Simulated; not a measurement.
Geometry relaxation of CH$_{3}$Se (charge −1)

The run: geometry relaxation of CH$_{3}$Se, charge −1. Method and program: RKS PBE0-D4/def2-TZVPD.

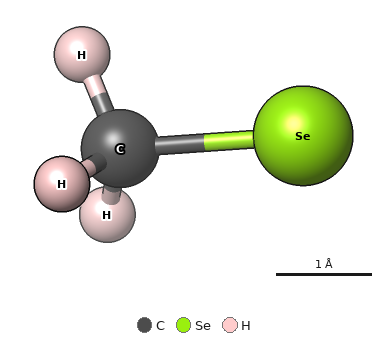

The starting structure (ball-and-stick view, seen at a tilt). Bond lengths as drawn: C–H 1.11 Å and C–Se 2.00 Å.

Summary:

- outcome: converged
- total energy: −66427.8538 eV
- mean-field energy: −66427.7906 eV
- dispersion energy: −0.0632 eV
- SCF solution under orbital rotations: stable
- largest force (length of the vector) at the end: under 0.001 eV/Å
- hardware: 2 threads of Arm Neoverse V2, 23 GiB of memory available, shared host
- wall time: 12 s (CPU time 23 s)
- peak memory: 0.33 GiB

Input:
```yaml
crystal:
  periodic: [false, false, false]
  atoms:
    - {symbol: C, position_ang: [-0.107579, -0.096212, 0.069282]}
    - {symbol: Se, position_ang: [1.234600, 1.104135, -0.795071]}
    - {symbol: H, position_ang: [0.170671, -1.162408, -0.057392]}
    - {symbol: H, position_ang: [-0.183338, 0.107804, 1.156887]}
    - {symbol: H, position_ang: [-1.114353, 0.046681, -0.373705]}
basis:
  gaussian: {orbitals: def2-TZVPD}
total_charge: -1
hamiltonian: {xc: pbe0, dispersion: d4}
relax: {f_tol: 0.005, max_steps: 200}
```

Launched with:
```bash
dft run in.yaml --threads 2 --pin off --events-out ev --progress --plain --max-ram 4352MiB
```

Output:
```
Functional definition: PBE0
  name "PBE0"
  cite "Adamo & Barone, J. Chem. Phys. 110, 6158 (1999) doi:10.1063/1.478522"
  cite "Perdew, Burke & Ernzerhof, Phys. Rev. Lett. 77, 3865 (1996) doi:10.1103/PhysRevLett.77.3865"
  parent pbe
  parameter a = 0.25
  parameter kappa = 0.804
  parameter beta = 0.06672455060314922
  exchange = (1 - a)*pbe_x(kappa = kappa, mu = beta*pi^2/3) + a*exact_x
  correlation = pbe_c(beta = beta)
780 factors; their error is unknown
mean field evaluation 1: about -66426.8752 eV, gradient 1.9e1 eV
mean field evaluation 2: about -66426.9868 eV, gradient 1.7e1 eV
mean field evaluation 4: about -66427.4888 eV, gradient 4.9e-1 eV
mean field evaluation 8: about -66427.7734 eV, gradient 1.3e-2 eV
mean field -66427.77337075 eV, -2441.1756450130 hartree, gradient 1.8e-5 eV, S^2 0.000000; 0 other end points of the search recorded, 0 dependent functions left out
the calculation of the forces begins
reference -66427.77340834 eV, -2441.1756463943 hartree; 22, 22 occupied and 99, 99 virtual orbitals, 780 factors
relax step   1: F+E_penalty+E_count = -66427.83664267 eV  Δ(F+E_penalty+E_count) = +0.000e0 eV  max|allowed force component| = 4.825e-1 eV/Å  Δτ_max = 0.0000 Å  (27 SCF iters, accepted)
these checks for a lower state are left out or cut short: starts, cluster_reference, orbital_swaps, neighbouring_geometries, increment
780 factors; their error is unknown
mean field evaluation 16: about -66427.5020 eV, gradient 1.7e0 eV
mean field -66427.78937531 eV, -2441.1762331697 hartree, gradient 1.9e-5 eV, S^2 0.000000; 0 other end points of the search recorded, 0 dependent functions left out
the calculation of the forces begins
reference -66427.78941289 eV, -2441.1762345508 hartree; 22, 22 occupied and 99, 99 virtual orbitals, 780 factors
relax step   2: F+E_penalty+E_count = -66427.85264553 eV  Δ(F+E_penalty+E_count) = -1.600e-2 eV  max|allowed force component| = 1.476e-1 eV/Å  Δτ_max = 0.0229 Å  (31 SCF iters, accepted)
these checks for a lower state are left out or cut short: starts, cluster_reference, orbital_swaps, neighbouring_geometries, increment
780 factors; their error is unknown
mean field -66427.79053471 eV, -2441.1762757772 hartree, gradient 1.8e-5 eV, S^2 0.000000; 0 other end points of the search recorded, 0 dependent functions left out
the calculation of the forces begins
reference -66427.79057227 eV, -2441.1762771572 hartree; 22, 22 occupied and 99, 99 virtual orbitals, 780 factors
relax step   3: F+E_penalty+E_count = -66427.85377923 eV  Δ(F+E_penalty+E_count) = -1.134e-3 eV  max|allowed force component| = 1.125e-2 eV/Å  Δτ_max = 0.0052 Å  (32 SCF iters, accepted)
these checks for a lower state are left out or cut short: starts, cluster_reference, orbital_swaps, neighbouring_geometries, increment
780 factors; their error is unknown
mean field evaluation 32: about -66427.5073 eV, gradient 4.1e-1 eV
mean field -66427.79054650 eV, -2441.1762762104 hartree, gradient 1.8e-5 eV, S^2 0.000000; 0 other end points of the search recorded, 0 dependent functions left out
the calculation of the forces begins
reference -66427.79058406 eV, -2441.1762775906 hartree; 22, 22 occupied and 99, 99 virtual orbitals, 780 factors
relax step   4: F+E_penalty+E_count = -66427.85378994 eV  Δ(F+E_penalty+E_count) = -1.070e-5 eV  max|allowed force component| = 7.866e-3 eV/Å  Δτ_max = 0.0008 Å  (33 SCF iters, accepted)
these checks for a lower state are left out or cut short: starts, cluster_reference, orbital_swaps, neighbouring_geometries, increment
780 factors; their error is unknown
mean field -66427.79053366 eV, -2441.1762757384 hartree, gradient 1.8e-5 eV, S^2 0.000000; 0 other end points of the search recorded, 0 dependent functions left out
the calculation of the forces begins
reference -66427.79057122 eV, -2441.1762771186 hartree; 22, 22 occupied and 99, 99 virtual orbitals, 780 factors
relax step   5: F+E_penalty+E_count = -66427.85378596 eV  Δ(F+E_penalty+E_count) = +3.980e-6 eV  max|allowed force component| = 1.322e-2 eV/Å  Δτ_max = 0.0009 Å  (32 SCF iters, rejected (line search))
these checks for a lower state are left out or cut short: starts, cluster_reference, orbital_swaps, neighbouring_geometries, increment
780 factors; their error is unknown
mean field -66427.79054580 eV, -2441.1762761847 hartree, gradient 1.8e-5 eV, S^2 0.000000; 0 other end points of the search recorded, 0 dependent functions left out
the calculation of the forces begins
reference -66427.79058336 eV, -2441.1762775649 hartree; 22, 22 occupied and 99, 99 virtual orbitals, 780 factors
relax step   6: F+E_penalty+E_count = -66427.85379248 eV  Δ(F+E_penalty+E_count) = -2.542e-6 eV  max|allowed force component| = 1.119e-4 eV/Å  Δτ_max = 0.0004 Å  (32 SCF iters, accepted)
780 factors; their error is unknown
mean field evaluation 64: about -66426.9168 eV, gradient 1.8e1 eV
```

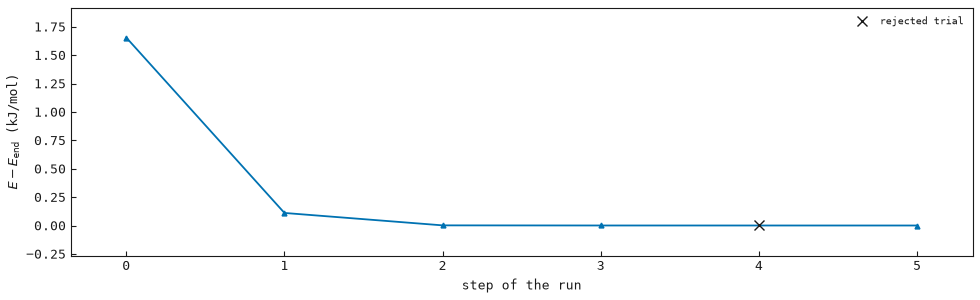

Progress of the relaxation, step by step (the first geometry is step 0 here and step 1 in the log).

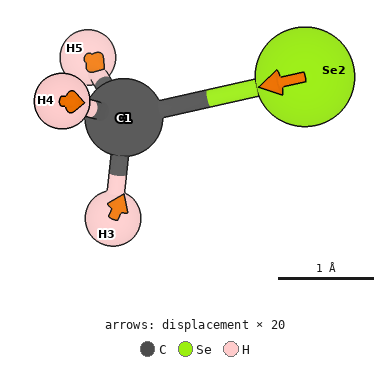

The starting structure with the displacements as orange arrows, magnified 20 times (ball-and-stick view, seen at a tilt). The two geometries are laid on each other by the best rigid fit. Over 5 geometry steps the energy falls by 1.65 kJ/mol. The largest force component goes from 0.48 to 0.00011 eV/Å. The line search rejected the trial step at point 4 (counted from 0) and went back. The largest move after the best rigid fit is that of Se2, 0.026 Å. Largest moves by element: Se 0.026 Å, H 0.015 Å, C 0.003 Å. Among the contacts that change: C1–Se2 1.997 → 1.974 Å, C1–H3 1.109 → 1.094 Å. (Atoms are counted from 1 in the order of the input.)

```
mean field -66427.79054580 eV, -2441.1762761847 hartree, gradient 1.8e-5 eV, S^2 0.000000; 1 other end points of the search recorded, 0 dependent functions left out
the calculation of the forces begins
reference -66427.79058336 eV, -2441.1762775649 hartree; 22, 22 occupied and 99, 99 virtual orbitals, 780 factors
Total energy: -66427.85383003 eV, -2441.1786018372 hartree
Atom 0 at    -0.109311    -0.097761     0.070397 Å, force     0.000112     0.000101    -0.000069 eV/Å
Atom 1 at     1.217009     1.088404    -0.783742 Å, force    -0.000052    -0.000046     0.000033 eV/Å
Atom 2 at     0.170736    -1.147005    -0.058047 Å, force    -0.000017    -0.000023     0.000011 eV/Å
Atom 3 at    -0.179141     0.108387     1.142062 Å, force    -0.000019    -0.000016     0.000016 eV/Å
Atom 4 at    -1.099293     0.047976    -0.370669 Å, force    -0.000024    -0.000016     0.000009 eV/Å
Dipole moment:    -0.295872    -0.264606     0.190538 e Å
```

Trajectory as extended XYZ (Å, eV, eV/Å), 6 frames, from step=1 to step=6:
```
5
Properties=species:S:1:pos:R:3:forces:R:3 step=1 energy=-66427.83664
C    -0.1076   -0.0962    0.0693   -0.1488  -0.1331   0.0958
Se    1.2346    1.1041   -0.7951   -0.2844  -0.2544   0.1832
H     0.1707   -1.1624   -0.0574   -0.0881   0.4810   0.0344
H    -0.1833    0.1078    1.1569    0.0625  -0.0597  -0.4825
H    -1.1144    0.0467   -0.3737    0.4589  -0.0337   0.1691
5
Properties=species:S:1:pos:R:3:forces:R:3 step=2 energy=-66427.85265
C    -0.1093   -0.0978    0.0704   -0.0560  -0.0501   0.0361
Se    1.2192    1.0904   -0.7851   -0.0389  -0.0348   0.0250
H     0.1724   -1.1513   -0.0589   -0.0443   0.1432   0.0213
H    -0.1790    0.1097    1.1465    0.0049  -0.0334  -0.1476
H    -1.1032    0.0490   -0.3729    0.1343  -0.0249   0.0652
5
Properties=species:S:1:pos:R:3:forces:R:3 step=3 energy=-66427.85378
C    -0.1090   -0.0975    0.0702    0.0017   0.0015  -0.0011
Se    1.2173    1.0887   -0.7840   -0.0034  -0.0030   0.0022
H     0.1702   -1.1467   -0.0577    0.0075  -0.0100  -0.0042
H    -0.1795    0.1079    1.1417    0.0030   0.0061   0.0112
H    -1.0991    0.0476   -0.3702   -0.0088   0.0054  -0.0082
5
Properties=species:S:1:pos:R:3:forces:R:3 step=4 energy=-66427.85379
C    -0.1095   -0.0980    0.0706    0.0079   0.0070  -0.0051
Se    1.2171    1.0885   -0.7838   -0.0038  -0.0034   0.0025
H     0.1708   -1.1470   -0.0581   -0.0007  -0.0022   0.0005
H    -0.1791    0.1085    1.1421   -0.0011  -0.0007   0.0019
H    -1.0993    0.0481   -0.3707   -0.0022  -0.0008   0.0002
5
Properties=species:S:1:pos:R:3:forces:R:3 step=5 energy=-66427.85379 accepted=F
C    -0.1090   -0.0974    0.0702   -0.0132  -0.0118   0.0085
Se    1.2169    1.0883   -0.7837    0.0052   0.0046  -0.0033
H     0.1706   -1.1471   -0.0580   -0.0002   0.0067  -0.0002
H    -0.1792    0.1083    1.1421    0.0017   0.0001  -0.0065
H    -1.0994    0.0479   -0.3706    0.0065   0.0004   0.0015
5
Properties=species:S:1:pos:R:3:forces:R:3 step=6 energy=-66427.85379
C    -0.1093   -0.0978    0.0704    0.0001   0.0001  -0.0001
Se    1.2170    1.0884   -0.7837   -0.0001   0.0000   0.0000
H     0.1707   -1.1470   -0.0580    0.0000   0.0000   0.0000
H    -0.1791    0.1084    1.1421    0.0000   0.0000   0.0000
H    -1.0993    0.0480   -0.3707    0.0000   0.0000   0.0000
```
